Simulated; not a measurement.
# Which axis? Three views of Sr

Sr (space group P6/mmm, No. 191), with a = 10.983 Å and c = 4.480 Å. Cell and atoms were relaxed with PBEsol.

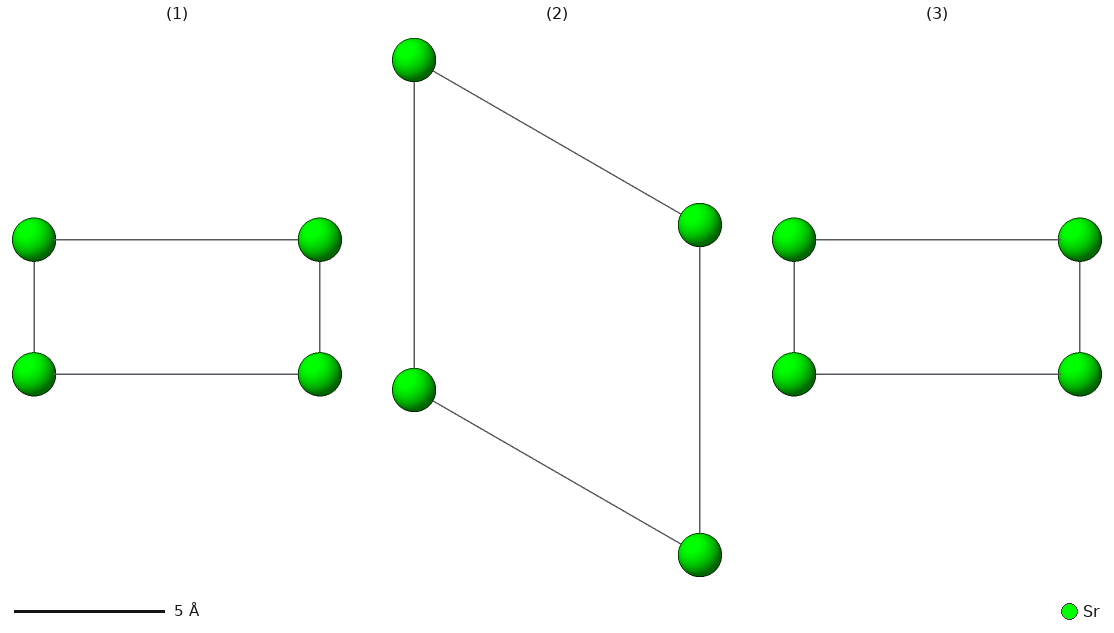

**Which panel looks down c?** Panel (2). Down c the outline of a hexagonal cell is a rhombus with angles of 60° and 120°, 10.98 Å on a side. The other two show rectangles of 9.51 by 4.48 Å, since a and b make an angle of 120° and so one of them is seen foreshortened.

Atoms that lie behind one another merge in such a view: the 8 balls drawn show at 4 places down a, 4 places down b and 4 places down c.

Sr normally takes another structure (Fm3̄m).

The underlying crystal structure is not the ambient form of Sr, or its cell was measured under non-ambient conditions.

Measured cost: 9.7 s on 4 threads of Arm Neoverse V1, shared host (cell relaxation, PBEsol, Sr, 1 atom, k-mesh 6×6×8, cutoff 420 eV).
